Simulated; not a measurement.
**HfAl(010) (Cmcm bulk, the cell from a database of computed structures, not from a measurement, 12 atomic planes (those closer than 0.6 Å count as one), 15 Å, Al-terminated): images, spectra and barriers**

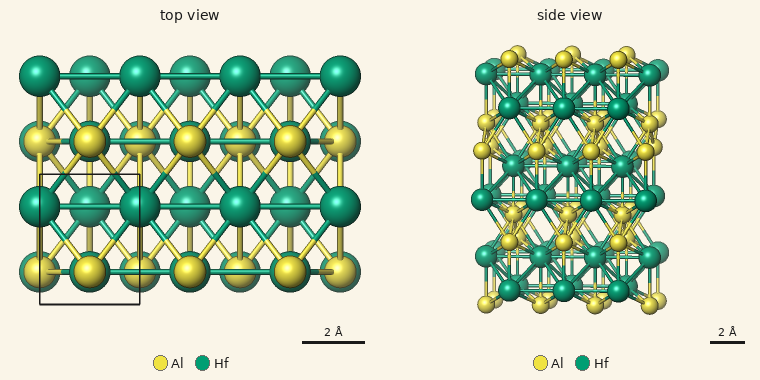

The relaxed structure from above and from the side.

Method: DFT PBE, scalar-relativistic, plane waves, PAW. Cutoff 420 eV, 15 × 12 k-points, Gaussian smearing 0.1 eV, dipole correction. The slab is a cut without reconstruction beyond its cell, at the source's lattice constants, with its lower half held fixed and the rest relaxed. No spin polarisation. Spin–orbit coupling is left out; with Hf it can shift levels and gaps. The run warns that the functional's potential is rough in the thin density of the vacuum, where the tip is; weak contrasts and barriers may feel it. On this mesh the free atoms still feel up to 0.08 eV/Å.

Tersoff–Hamann simulation (s-wave tip); biases are sample biases. Bias windows are sharp sums over the levels of the k mesh.

```yaml
crystal:
  lattice:
    - [3.26292, 0.00000, 0.00000]
    - [0.00000, 4.24826, 0.00000]
    - [0.00000, 0.00000, 34.67801]
  atoms:
    - { symbol: Al, position: [0.00000, 0.75000, 0.28837] }
    - { symbol: Hf, position: [0.50000, 0.25000, 0.31728] }
    - { symbol: Hf, position: [0.00000, 0.75000, 0.37132] }
    - { symbol: Al, position: [0.50000, 0.25000, 0.40024] }
    - { symbol: Al, position: [0.50000, 0.75000, 0.44407] }
    - { symbol: Hf, position: [0.00000, 0.25000, 0.47298] }
    - { symbol: Hf, position: [0.50000, 0.75000, 0.52744] }
    - { symbol: Al, position: [0.00000, 0.25000, 0.55700] }
    - { symbol: Al, position: [0.00000, 0.75000, 0.60097] }
    - { symbol: Hf, position: [0.50000, 0.25000, 0.63076] }
    - { symbol: Hf, position: [0.00000, 0.75000, 0.68477] }
    - { symbol: Al, position: [0.50000, 0.25000, 0.71501] }
```

The last single point, restarted from the relaxation's density, took 13 min on 1 thread of Arm Neoverse V1 (shared host), peak memory 1.9 GiB.

## 1. One image

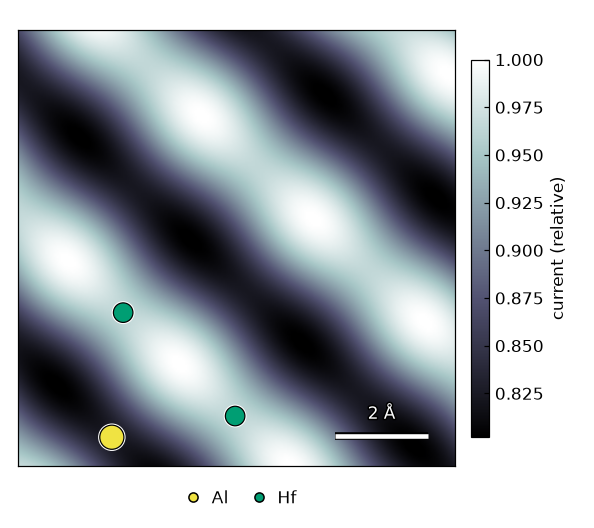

Constant-height image 4.5 Å above the topmost atom of this surface, sample bias +0.25 V. The atoms seen from above are drawn over one corner (deeper ones smaller).

> Which atoms or sites appear bright, which dark, and how strong is the contrast?

The brightest spots lie over bridge points of the top Al atoms (with a hidden Hf atom 6.5 Å below the top plane); the darkest points are over points 1.6 Å to the side of the top Al atoms. The brightest point carries 1.2 times the current of the darkest. So weak a contrast (1.25 times) depends on the k-mesh and on the tip.

## 2. Approach curves

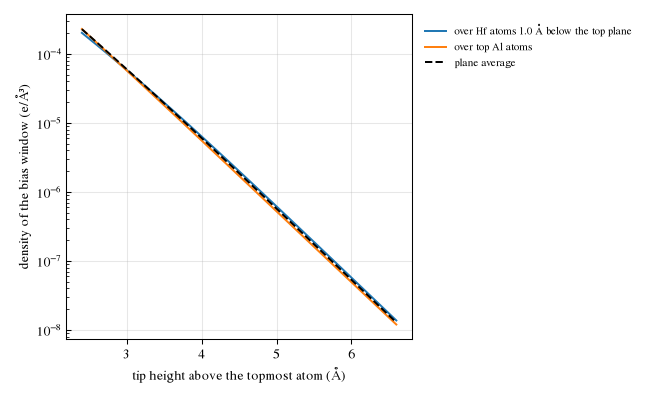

Approach curves over this surface at a sample bias of +0.25 V.

> How fast does the current decay, and what apparent barrier height does that imply?

Near 4 Å the plane average falls as exp(−2.33 z/Å), a factor of 10 per ångström, which gives an apparent barrier of 5.2 eV (0.952 eV Å² times the slope squared). The vacuum level lies 4.56 eV above zero bias. The upper edge of the window lies 4.31 eV under it. The apparent barrier is above 4.31 eV. The value exceeds even the 4.56 eV between the vacuum level and the deepest states of the window, so their depth alone doesn't explain it. States away from the zone centre decay faster, since their momentum along the surface adds to the barrier, and that may account for the rest.

## 3. Barrier map

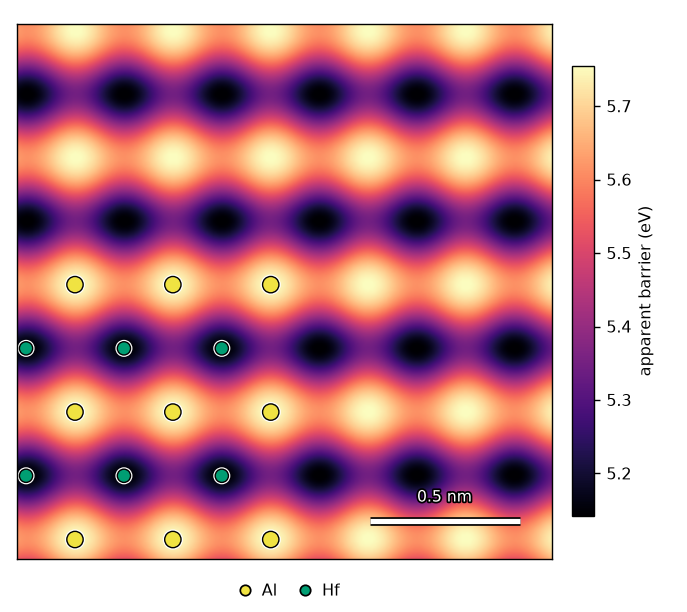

Map of the apparent barrier height, 0.952 eV Å² × (d ln I/dz)², 4.2 Å above this surface at −0.25 V; lighter colours are higher.

> Where is the apparent barrier highest and lowest, and over what range?

It is highest, 5.8 eV, over the top Al atoms, and lowest, 5.1 eV, over the Hf atoms 1.0 Å below the top plane. The vacuum level lies 4.56 eV above zero bias.

## 4. Bias series

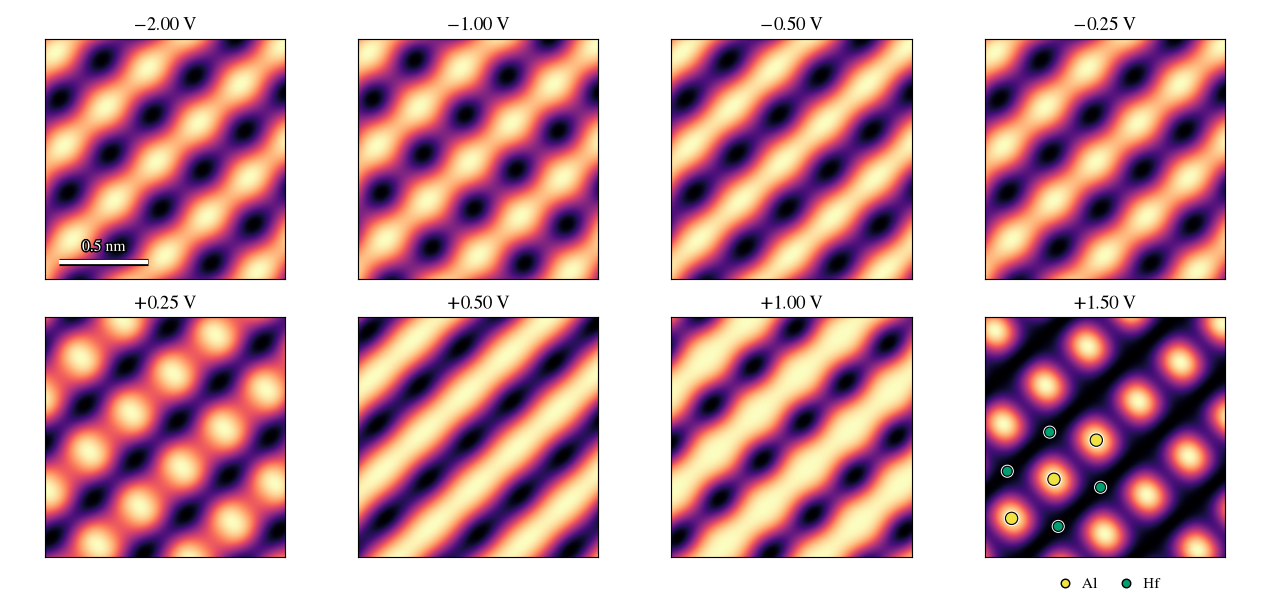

Constant-current images of this surface at 8 sample biases, each on its own colour scale; the last has the atoms seen from above drawn over one corner (deeper ones smaller).

> How do the images change with bias?

```tsv
bias	set point (e/Å³)	corrugation	brightest over
−2.00 V	1.7 × 10⁻⁴	23 pm	top Al atoms
−1.00 V	9.2 × 10⁻⁵	22 pm	top Al atoms
−0.50 V	5.8 × 10⁻⁵	15 pm	top Al atoms
−0.25 V	2.7 × 10⁻⁵	17 pm	top Al atoms
+0.25 V	1.9 × 10⁻⁵	10 pm	bridge points of the top Al atoms (with a hidden Hf atom 6.5 Å below the top plane)
+0.50 V	4.0 × 10⁻⁵	9 pm	Hf atoms 1.0 Å below the top plane
+1.00 V	7.0 × 10⁻⁵	6 pm	bridge points of the top Al atoms (with a hidden Hf atom 6.5 Å below the top plane) and Hf atoms 1.0 Å below the top plane
+1.50 V	1.2 × 10⁻⁴	18 pm	top Al atoms
```

The slab has states at the Fermi level, so this model gives a current down to small biases. Its work function (top face) is 4.56 eV.

The weakest contrasts here depend on the k mesh and on the tip.
